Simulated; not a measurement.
**Geometry relaxation of BH3O2**

System: BH3O2.
Method: RKS PBE0-D4/def2-TZVP.

Figures and captions count atoms from 1; the log counts them from 0 in places.

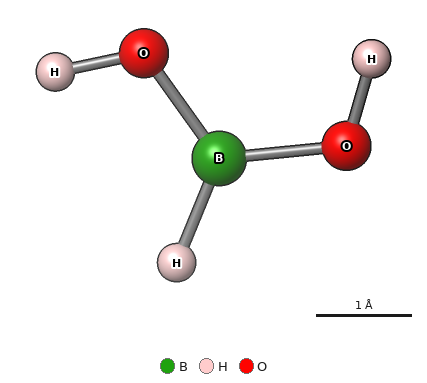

The starting structure (ball-and-stick view, seen on its broad side).

**The input**
```yaml
crystal:
  periodic: [false, false, false]
  atoms:
    - {symbol: B, position_ang: [1.254472, 0.379652, -1.039023]}
    - {symbol: H, position_ang: [1.850018, -0.638122, -1.250224]}
    - {symbol: O, position_ang: [0.228175, 0.707039, -1.857835]}
    - {symbol: O, position_ang: [1.580619, 1.212922, -0.009440]}
    - {symbol: H, position_ang: [-0.190547, 1.536041, -1.604716]}
    - {symbol: H, position_ang: [2.320738, 0.896536, 0.510867]}
basis:
  gaussian: {orbitals: def2-TZVP}
hamiltonian: {xc: pbe0, dispersion: d4}
relax: {f_tol: 0.005, max_steps: 200}
```

Machine: 4 threads of Arm Neoverse V1, 23 GiB of memory available, shared host.

Launch command:
```bash
dft run in.yaml --threads 4 --pin off --events-out ev --progress --plain --max-ram 9574MiB
```

**What the program printed**
```
Functional definition: PBE0
  name "PBE0"
  cite "Adamo & Barone, J. Chem. Phys. 110, 6158 (1999) doi:10.1063/1.478522"
  cite "Perdew, Burke & Ernzerhof, Phys. Rev. Lett. 77, 3865 (1996) doi:10.1103/PhysRevLett.77.3865"
  parent pbe
  parameter a = 0.25
  parameter kappa = 0.804
  parameter beta = 0.06672455060314922
  exchange = (1 - a)*pbe_x(kappa = kappa, mu = beta*pi^2/3) + a*exact_x
  correlation = pbe_c(beta = beta)
603 factors; their error is unknown
mean field evaluation 1: about -4812.2725 eV, gradient 6.4e1 eV
mean field evaluation 2: about -4805.0394 eV, gradient 9.1e1 eV
mean field evaluation 4: about -4818.6457 eV, gradient 1.7e0 eV
mean field evaluation 8: about -4818.6532 eV, gradient 1.7e-1 eV
mean field evaluation 16: about -4818.6608 eV, gradient 2.3e-5 eV
mean field -4818.66080847 eV, -177.0825185056 hartree, gradient 2.3e-5 eV, S^2 0.000000; 0 other end points of the search recorded, 0 dependent functions left out
the calculation of the forces begins
reference -4818.66083366 eV, -177.0825194315 hartree; 12, 12 occupied and 99, 99 virtual orbitals, 603 factors
relax step   1: F+E_penalty+E_count = -4818.70559253 eV  Δ(F+E_penalty+E_count) = +0.000e0 eV  max|allowed force component| = 2.934e-2 eV/Å  Δτ_max = 0.0000 Å  (26 SCF iters, accepted)
these checks for a lower state are left out or cut short: starts, cluster_reference, orbital_swaps, neighbouring_geometries, increment
603 factors; their error is unknown
mean field -4818.66080823 eV, -177.0825184967 hartree, gradient 1.7e-5 eV, S^2 0.000000; 0 other end points of the search recorded, 0 dependent functions left out
the calculation of the forces begins
reference -4818.66083342 eV, -177.0825194227 hartree; 12, 12 occupied and 99, 99 virtual orbitals, 603 factors
relax step   2: F+E_penalty+E_count = -4818.70559297 eV  Δ(F+E_penalty+E_count) = -4.483e-7 eV  max|allowed force component| = 3.350e-2 eV/Å  Δτ_max = 0.0036 Å  (30 SCF iters, accepted)
these checks for a lower state are left out or cut short: starts, cluster_reference, orbital_swaps, neighbouring_geometries, increment
603 factors; their error is unknown
mean field -4818.66086596 eV, -177.0825206184 hartree, gradient 1.7e-5 eV, S^2 0.000000; 0 other end points of the search recorded, 0 dependent functions left out
the calculation of the forces begins
reference -4818.66089116 eV, -177.0825215443 hartree; 12, 12 occupied and 99, 99 virtual orbitals, 603 factors
relax step   3: F+E_penalty+E_count = -4818.70565067 eV  Δ(F+E_penalty+E_count) = -5.770e-5 eV  max|allowed force component| = 1.182e-2 eV/Å  Δτ_max = 0.0019 Å  (30 SCF iters, accepted)
these checks for a lower state are left out or cut short: starts, cluster_reference, orbital_swaps, neighbouring_geometries, increment
603 factors; their error is unknown
mean field evaluation 32: about -4818.6520 eV, gradient 2.8e-1 eV
mean field -4818.66087032 eV, -177.0825207787 hartree, gradient 1.7e-5 eV, S^2 0.000000; 0 other end points of the search recorded, 0 dependent functions left out
the calculation of the forces begins
reference -4818.66089552 eV, -177.0825217046 hartree; 12, 12 occupied and 99, 99 virtual orbitals, 603 factors
relax step   4: F+E_penalty+E_count = -4818.70565517 eV  Δ(F+E_penalty+E_count) = -4.502e-6 eV  max|allowed force component| = 5.221e-3 eV/Å  Δτ_max = 0.0004 Å  (30 SCF iters, accepted)
these checks for a lower state are left out or cut short: starts, cluster_reference, orbital_swaps, neighbouring_geometries, increment
603 factors; their error is unknown
mean field -4818.66087272 eV, -177.0825208668 hartree, gradient 1.7e-5 eV, S^2 0.000000; 0 other end points of the search recorded, 0 dependent functions left out
the calculation of the forces begins
reference -4818.66089792 eV, -177.0825217928 hartree; 12, 12 occupied and 99, 99 virtual orbitals, 603 factors
relax step   5: F+E_penalty+E_count = -4818.70565724 eV  Δ(F+E_penalty+E_count) = -2.070e-6 eV  max|allowed force component| = 1.793e-3 eV/Å  Δτ_max = 0.0007 Å  (30 SCF iters, accepted)
603 factors; their error is unknown
mean field evaluation 64: about -4818.6609 eV, gradient 5.1e-4 eV
```

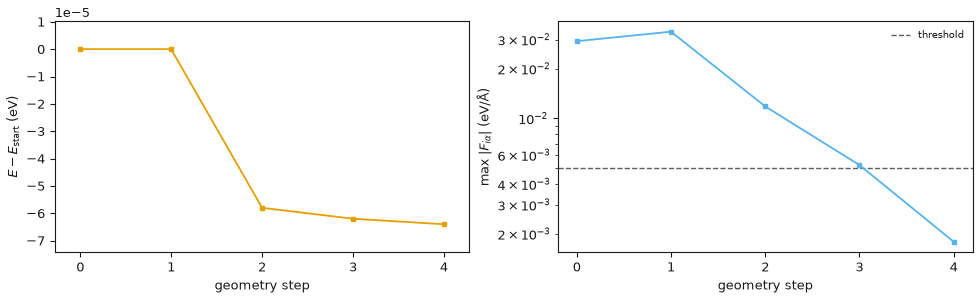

Progress of the relaxation, step by step (the first geometry is step 0 here and step 1 in the log). The energy falls by next to nothing (0.0 eV) in 4 geometry steps. Largest force component: 0.029 eV/Å at the start, 0.0018 eV/Å at the end. No atom moves by more than 0.005 Å after the best rigid fit.

```
mean field -4818.66087272 eV, -177.0825208668 hartree, gradient 1.7e-5 eV, S^2 0.000000; 1 other end points of the search recorded, 0 dependent functions left out
the calculation of the forces begins
reference -4818.66089792 eV, -177.0825217928 hartree; 12, 12 occupied and 99, 99 virtual orbitals, 603 factors
Total energy: -4818.70568244 eV, -177.0841675936 hartree
Atom 0 at     1.255106     0.379556    -1.039421 Å, force     0.000493     0.001423     0.001793 eV/Å
Atom 1 at     1.850700    -0.637929    -1.251228 Å, force    -0.000154    -0.001399    -0.001354 eV/Å
Atom 2 at     0.225941     0.705440    -1.855701 Å, force     0.001303    -0.000722     0.000778 eV/Å
Atom 3 at     1.579994     1.212106    -0.009574 Å, force    -0.001623     0.001443    -0.000375 eV/Å
Atom 4 at    -0.188531     1.537602    -1.605785 Å, force    -0.000571     0.000291    -0.000441 eV/Å
Atom 5 at     2.320265     0.897292     0.511338 Å, force     0.000552    -0.001036    -0.000403 eV/Å
Dipole moment:     0.165117     0.105157     0.260993 e Å
```

**Trajectory as extended XYZ (Å, eV, eV/Å), 5 frames, from step=1 to step=5**
```
6
Properties=species:S:1:pos:R:3:forces:R:3 step=1 energy=-4818.70559
B     1.2545    0.3797   -1.0390    0.0293   0.0163   0.0068
H     1.8500   -0.6381   -1.2502   -0.0031  -0.0008   0.0004
O     0.2282    0.7070   -1.8578   -0.0169  -0.0077   0.0089
O     1.5806    1.2129   -0.0094   -0.0101  -0.0165  -0.0116
H    -0.1905    1.5360   -1.6047    0.0040   0.0076  -0.0057
H     2.3207    0.8965    0.5109   -0.0033   0.0011   0.0011
6
Properties=species:S:1:pos:R:3:forces:R:3 step=2 energy=-4818.70559
B     1.2566    0.3811   -1.0408   -0.0187  -0.0164   0.0335
H     1.8501   -0.6382   -1.2503    0.0082   0.0073  -0.0096
O     0.2259    0.7053   -1.8556    0.0049   0.0083  -0.0090
O     1.5798    1.2123   -0.0090    0.0062  -0.0009  -0.0155
H    -0.1892    1.5372   -1.6058   -0.0001  -0.0003  -0.0003
H     2.3203    0.8965    0.5111   -0.0005   0.0020   0.0008
6
Properties=species:S:1:pos:R:3:forces:R:3 step=3 energy=-4818.70565
B     1.2554    0.3801   -1.0396    0.0031   0.0002   0.0118
H     1.8504   -0.6380   -1.2506    0.0011   0.0018  -0.0029
O     0.2266    0.7058   -1.8562   -0.0037   0.0004  -0.0004
O     1.5802    1.2126   -0.0094   -0.0009  -0.0060  -0.0077
H    -0.1894    1.5370   -1.6056    0.0013   0.0018  -0.0017
H     2.3204    0.8966    0.5110   -0.0009   0.0018   0.0009
6
Properties=species:S:1:pos:R:3:forces:R:3 step=4 energy=-4818.70565
B     1.2552    0.3799   -1.0394    0.0026   0.0011   0.0052
H     1.8506   -0.6379   -1.2508    0.0000   0.0006  -0.0015
O     0.2264    0.7057   -1.8560   -0.0026  -0.0001   0.0001
O     1.5802    1.2125   -0.0095   -0.0006  -0.0041  -0.0035
H    -0.1892    1.5372   -1.6058    0.0010   0.0009  -0.0011
H     2.3203    0.8966    0.5111   -0.0004   0.0017   0.0008
6
Properties=species:S:1:pos:R:3:forces:R:3 step=5 energy=-4818.70566
B     1.2551    0.3796   -1.0394    0.0005   0.0014   0.0018
H     1.8507   -0.6379   -1.2512   -0.0002  -0.0014  -0.0014
O     0.2259    0.7054   -1.8557    0.0013  -0.0007   0.0008
O     1.5800    1.2121   -0.0096   -0.0016   0.0014  -0.0004
H    -0.1885    1.5376   -1.6058   -0.0006   0.0003  -0.0004
H     2.3203    0.8973    0.5113    0.0006  -0.0010  -0.0004
```

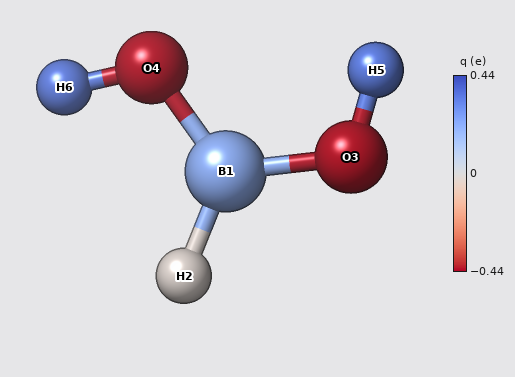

Mulliken charges, as the colour of each atom (ball-and-stick view, seen on its broad side; atoms are numbered from 1 in the order of the input; Mulliken charges depend strongly on the basis). By element: B +0.20, H −0.02 to +0.34 and O −0.42 e.

**Results in brief**

```csv
quantity,value
outcome,converged
total energy,−4818.7057 eV
mean-field energy,−4818.6609 eV
dispersion energy,−0.0448 eV
SCF solution under orbital rotations,stable
largest force (length of the vector) at the end,0.002 eV/Å
dipole moment,1.57 D
wall time,3.8 s (CPU time 13 s)
peak memory,0.44 GiB
```
